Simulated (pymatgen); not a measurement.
# GeF₂: X-ray and neutron lines compared

GeF₂, orthorhombic, space group Pnma (No. 62), with a = 8.298 Å, b = 5.257 Å and c = 4.344 Å (computed by DFT). Both patterns were computed from this one structure by kinematic theory, for Fe Kα radiation (1.9373 Å) and neutrons of 2.52 Å (nuclear scattering alone). The axis Q = 4π sin θ/λ doesn’t depend on the wavelength, so lines of the same planes stand at the same place.

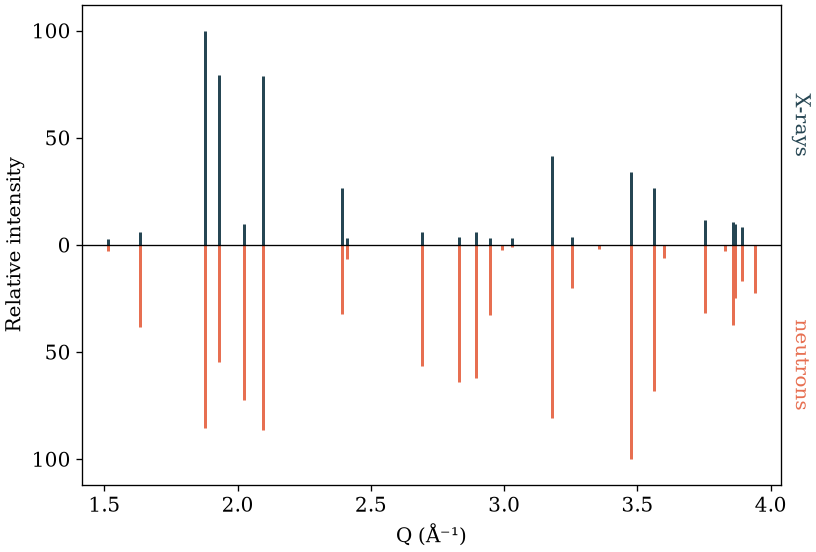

In the range that both cover, (011) (d = 3.349 Å) is the strongest line with X-rays and (212) (d = 1.807 Å) with neutrons. (212) goes from 34 % with X-rays to 100 % with neutrons. X-rays scatter from electrons, so Ge with 32 of them outweighs F with 9, and the atoms' scattering falls off towards high Q. Neutrons scatter from nuclei, without such a fall-off, and with scattering lengths that have nothing to do with the number of electrons: 8.2 fm for Ge and 5.7 fm for F. The X-ray pattern was computed with B factors of 1.1 to 1.4 Å², the neutron pattern with B factors of 1.2 to 1.7 Å². Both patterns are scaled to their strongest line in the range shown; lines under about 2 % are missing. The structure is taken as given: this run doesn't tell whether it is the form that the compound takes at room conditions.

Measured cost of the runs behind these results (pymatgen, GeF2), all on 1 thread of Arm Neoverse V1, shared host:

| run | wall time |
| --- | --- |
| X-ray powder pattern | 1.4 s |
| neutron powder pattern | 1.4 s |
